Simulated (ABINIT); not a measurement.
# KI (Pm-3m): G0W0 in ABINIT against the bands in the screening, part 2 of 2

Wanted: the cheapest bands in the screening that holds the gap of KI (Pm-3m).

ABINIT 10.8.3; LDA and many-body steps on it, plane waves. Known limits of the many-body steps: not at the basis limit; no spin-orbit coupling; coarse k mesh.

So far. Step 2 (Screening, 2×2×2 mesh, 16 bands, screening to 106.1 eV): Local fields lower ε∞ by 14 %. On a Γ-centred mesh this coarse the value itself is usually too large, while a short band sum pulls it down. Step 3 (16 bands): The gap on the mesh goes from 2.98 eV to 5.16 eV, a correction of +2.18 eV.

## 5. 40 bands

This step: G0W0 on LDA, plane waves, norm-conserving pseudopotentials.

run.abi

```
acell 3*1.0 Angstrom
rprim 
  4.291196660000 0.000000000000 0.000000000000
  0.000000000000 4.291196660000 0.000000000000
  0.000000000000 0.000000000000 4.291196660000
ntypat 2
znucl 19 53
natom 2
typat 1 2
xred 
  0.000000000000 0.000000000000 0.000000000000
  0.500000000000 0.500000000000 0.500000000000
pp_dirpath "pseudos"
pseudos "K.upf, I.upf"
ecut 32
ngkpt 2 2 2
nshiftk 1
shiftk 0 0 0
kptopt 1
chksymbreak 0
istwfk *1
occopt 1
irdwfk 1
optdriver 4
nband 40
gwcalctyp 0
ecutsigx 32
symsigma 1
nkptgw 2
kptgw 
  0.5000000000 0.5000000000 0.0000000000
  0.0000000000 0.0000000000 0.0000000000
bdgw 
  6 10
  6 11
ecuteps 3.9
irdscr 1
ppmodel 1
indata_prefix "in"
outdata_prefix "out"
tmpdata_prefix "tmp"
```

Run with:

```sh
$ OMP_NUM_THREADS=1 mpirun -n 4 abinit run.abi > log
```

What it wrote:

```text
.Version 10.8.3 of ABINIT. v10.8.2 released Aug 2026.

 Symmetries : space group Pm -3 m (#221); Bravais cP (primitive cubic)
[... echo of the input left out ...]
== DATASET  1 ==================================================================
-   mpi_nproc: 4, omp_nthreads: 1 (-1 if OMP is not activated)

--- !DatasetInfo
iteration_state: {dtset: 1, }
dimensions: {natom: 2, nkpt: 4, mband: 40, nsppol: 1, nspinor: 1, nspden: 1, mpw: 4636, }
cutoff_energies: {ecut:  32.0, pawecutdg:  -1.0, }
electrons: {nelect:   1.60000000E+01, charge:   0.00000000E+00, occopt:   1.00000000E+00, tsmear:   1.00000000E-02, }

 SIGMA: Calculation of the GW corrections

 Based on a program developped by R.W. Godby, V. Olevano, G. Onida, and L. Reining.
 Incorporated in ABINIT by V. Olevano, G.-M. Rignanese, and M. Torrent.
.Using double precision arithmetic ; gwpc =  8

[... cell and pseudopotentials left out ...]
--------------------------------------------------------------------------------

 ==== K-mesh for the wavefunctions ====
 Number of points in the irreducible wedge :     4
[... list of points left out ...]
 Together with 48 symmetry operations and time-reversal symmetry
 yields     8 points in the full Brillouin Zone.

 ==== Q-mesh for screening function ====
 Number of points in the irreducible wedge :     4
[... list of points left out ...]
 Together with 48 symmetry operations and time-reversal symmetry
 yields     8 points in the full Brillouin Zone.

 vcoul_init : cutoff-mode = AUXILIARY_FUNCTION
 q-points for optical limit:   1
     1)      0.000010    0.000020    0.000030
 setmesh: FFT mesh size selected  =    45x   45x   45
          total number of points  =        91125

 Number of electrons calculated from density =   16.0000; Expected =   16.0000
[...]
number of omega for Sigma on real axis              0
 max omega for Sigma on real axis  [eV]           0.00
 zcut for avoiding poles [eV]                     0.10

 EPSILON^-1 parameters (SCR file):
 dimension of the eps^-1 matrix on file            179
 dimension of the eps^-1 matrix used               179
 number of plane-waves for wavefunctions          4625
 number of bands                                    40
 number of q-points in IBZ                           4
 number of frequencies                               2
 number of real frequencies                          1
 number of imag frequencies                          1

 matrix elements of self-energy operator (all in [eV])

 Perturbative Calculation

--- !SelfEnergy_ee
iteration_state: {dtset: 1, }
kpoint     : [   0.500,    0.500,    0.000, ]
spin       : 1
KS_gap     :    3.663
QP_gap     :    5.450
Delta_QP_KS:    1.787
data: !SigmaeeData |
     Band     E0 <VxcDFT>   SigX SigC(E0)      Z dSigC/dE  Sig(E)    E-E0       E
        6  -0.429 -10.326 -13.514   2.186   0.801  -0.248 -11.129  -0.803  -1.231
        7  -0.429 -10.326 -13.514   2.186   0.801  -0.248 -11.129  -0.803  -1.231
        8   1.313 -11.349 -14.380   2.268   0.806  -0.240 -11.964  -0.615   0.698
[...]
--- !SelfEnergy_ee
iteration_state: {dtset: 1, }
kpoint     : [   0.000,    0.000,    0.000, ]
spin       : 1
KS_gap     :    3.352
QP_gap     :    5.206
Delta_QP_KS:    1.854
data: !SigmaeeData |
     Band     E0 <VxcDFT>   SigX SigC(E0)      Z dSigC/dE  Sig(E)    E-E0       E
[...]
10   5.876  -7.801  -3.166  -2.962   0.833  -0.201  -6.408   1.393   7.269
       11   5.876  -7.801  -3.166  -2.962   0.833  -0.201  -6.408   1.393   7.269

== END DATASET(S) ==============================================================
================================================================================

 -outvars: echo values of variables after computation  --------
           etotal      0.0000000000E+00
            nband          40
             nkpt           4
          spgroup         221
 [... the other variables as echoed above ...]

 Calculation completed.
```

Wall time 3.7 s (4 MPI ranks of Arm Neoverse V1, shared host); peak memory 0.55 GiB.

This step gave:

```
G0W0 gap on the points computed              : 4.788 eV
starting gap on the mesh                     : 2.984 eV
k of the valence top                         : 0.5, 0.5, 0
k of the conduction bottom                   : 0, 0, 0
Z at the valence top                         : 0.806
Z at the conduction bottom                   : 0.835
least direct G0W0 gap on the computed points : 5.206 eV
```

Against the run before, the gap moves by −0.372 eV.

## 6. Screening, 2×2×2 mesh, 83 bands, screening to 106.1 eV

This step: RPA screening on LDA, plane waves, norm-conserving pseudopotentials.

run.abi, as its differences from that of step 5:

```diff
@@ -23,17 +23,8 @@
 irdwfk 1
-optdriver 4
-nband 40
-gwcalctyp 0
-ecutsigx 32
-symsigma 1
-nkptgw 2
-kptgw 
-  0.5000000000 0.5000000000 0.0000000000
-  0.0000000000 0.0000000000 0.0000000000
-bdgw 
-  6 10
-  6 11
+optdriver 3
+nband 83
 ecuteps 3.9
-irdscr 1
-ppmodel 1
+inclvkb 2
+awtr 1
+symchi 1
 indata_prefix "in"
```

What it wrote:

```text
.Version 10.8.3 of ABINIT. v10.8.2 released Aug 2026.

 Symmetries : space group Pm -3 m (#221); Bravais cP (primitive cubic)
[... echo of the input left out ...]
== DATASET  1 ==================================================================
-   mpi_nproc: 4, omp_nthreads: 1 (-1 if OMP is not activated)

--- !DatasetInfo
iteration_state: {dtset: 1, }
dimensions: {natom: 2, nkpt: 4, mband: 83, nsppol: 1, nspinor: 1, nspden: 1, mpw: 4636, }
cutoff_energies: {ecut:  32.0, pawecutdg:  -1.0, }
[...]
--------------------------------------------------------------------------------
[... chi0 elements left out ...]
 For q-point:  0.000010 0.000020 0.000030
  dielectric constant =   4.8035
  dielectric constant without local fields =   5.7483

  Average fulfillment of the sum rule on Im[epsilon] for q-point    1 :     74.38  [%]
[... wings left out ...]
  q-point number  2        q = ( 0.500000, 0.000000, 0.000000) [r.l.u.]
--------------------------------------------------------------------------------
[... chi0 elements left out ...]
  Average fulfillment of the sum rule on Im[epsilon] for q-point    2 :     81.53  [%]

 [... 2 further q-points ...]
```

Run time: 4.3 s. Hardware: 4 MPI ranks; peak memory 0.45 GiB; 17 s of CPU time.

Numbers from this step:

```
ε∞ with local fields, on this mesh, along the program's q direction : 4.803
the same without local fields                                       : 5.748
plasma frequency                                                    : 16.71 eV
plane waves in the screening matrix                                 : 179
```

## 7. 83 bands

This step: G0W0 on LDA, plane waves, norm-conserving pseudopotentials.

run.abi, as its differences from that of step 6:

```diff
@@ -23,8 +23,17 @@
 irdwfk 1
-optdriver 3
-nband 83
+optdriver 4
+nband 40
+gwcalctyp 0
+ecutsigx 32
+symsigma 1
+nkptgw 2
+kptgw 
+  0.5000000000 0.5000000000 0.0000000000
+  0.0000000000 0.0000000000 0.0000000000
+bdgw 
+  6 10
+  6 11
 ecuteps 3.9
-inclvkb 2
-awtr 1
-symchi 1
+irdscr 1
+ppmodel 1
 indata_prefix "in"
```

What it wrote:

```text
.Version 10.8.3 of ABINIT. v10.8.2 released Aug 2026.

 Symmetries : space group Pm -3 m (#221); Bravais cP (primitive cubic)
[... echo of the input left out ...]
== DATASET  1 ==================================================================
-   mpi_nproc: 4, omp_nthreads: 1 (-1 if OMP is not activated)

--- !DatasetInfo
iteration_state: {dtset: 1, }
dimensions: {natom: 2, nkpt: 4, mband: 40, nsppol: 1, nspinor: 1, nspden: 1, mpw: 4636, }
cutoff_energies: {ecut:  32.0, pawecutdg:  -1.0, }
[...]
Band     E0 <VxcDFT>   SigX SigC(E0)      Z dSigC/dE  Sig(E)    E-E0       E
[...]
10   5.876  -7.801  -3.166  -3.030   0.833  -0.200  -6.464   1.337   7.213
       11   5.876  -7.801  -3.166  -3.030   0.833  -0.200  -6.464   1.337   7.213

== END DATASET(S) ==============================================================
================================================================================

 -outvars: echo values of variables after computation  --------
           etotal      0.0000000000E+00
            nband          40
             nkpt           4
          spgroup         221
 [... the other variables as echoed above ...]

 Calculation completed.
```

Run time: 3.7 s. Hardware: 4 MPI ranks; peak memory 0.55 GiB.

This step gave:

| Item | Value |
| --- | --- |
| G0W0 gap on the points computed | 4.777 eV |
| starting gap on the mesh | 2.984 eV |
| k of the valence top | 0.5, 0.5, 0 |
| k of the conduction bottom | 0, 0, 0 |
| least direct G0W0 gap on the computed points | 5.197 eV |

Against the run before, the gap moves by −0.011 eV.

## 8. Side by side

Times are wall times on 4 MPI ranks of Arm Neoverse V1, shared host, good to a factor of about two. A run's time includes the screening step that it read.

```tsv
run	mesh	bands	screening cutoff (eV)	DFT gap (eV)	gap on the mesh (eV)	direct (eV)	ε∞ used	time
16 bands	2×2×2	40	106.1	2.984	5.160	5.573	4.73	6.4 s
40 bands	2×2×2	40	106.1	2.984	4.788	5.206	4.79	7 s
83 bands	2×2×2	40	106.1	2.984	4.777	5.197	4.80	8 s
```

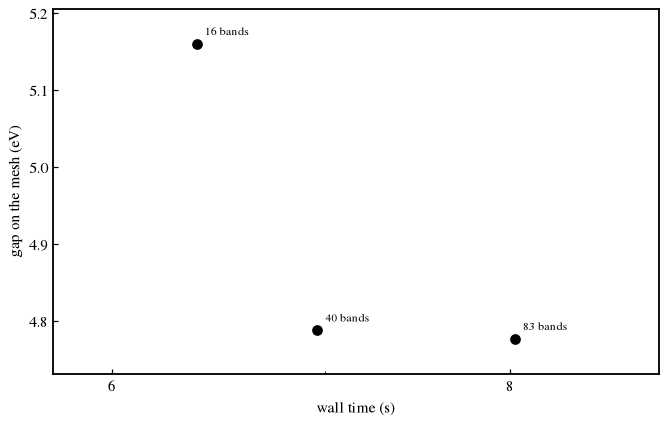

Result against wall time.

## 9. Summary of results

```json
{
  "16 bands": "5.160 eV",
  "40 bands": "4.788 eV",
  "83 bands": "4.777 eV",
  "known limits": "not at the basis limit; no spin-orbit coupling; coarse k mesh"
}
```

In words: The setting moved: bands in the screening. From 16 bands to 83 bands the gap moves by −0.38 eV. The last step still moves it by −0.011 eV. Bands and screening cutoff are coupled, so a series along one setting does not show full convergence. Bands and cutoff are finite, so the gap is not at the basis limit. The miss can reach some tenths of an eV and take either sign; the mesh is an error of its own. In the G0W0 runs levels were corrected at 2 k points alone, so a gap called «on the mesh» is the least over those, and an edge elsewhere would be missed. The 2×2×2 mesh is coarse for this cell, which bears on the long-range parts of exchange and screening. The many-body steps are scalar-relativistic: spin-orbit coupling is not in them.

[Paths, hosts, dates, memory and timing lines, banners, echoed tables and standing remarks are left out of the program output.]

[Logs are printed without paths, hosts, clocks, repeated set-up lines and the standing remarks that a program may print on its own settings, such as how far it seeks lower states.]

[Runs of the session that timed out or met a known fault of the program may be left out.]

[Hosts, paths, dates, database ids (printed as entryN), source tags and the programs' standing remarks are cut or masked in the printed files.]

[G0W0 gaps are taken among the corrected bands and points alone; a level outside them can change the order at an edge.]

[Where the unnamed code stands beside ABINIT at settings called matched, ABINIT's density can come from a denser mesh and the files from another edition; pairs whose starting gaps differed by over 0.03 eV were left out, so agreement reads better than it is.]
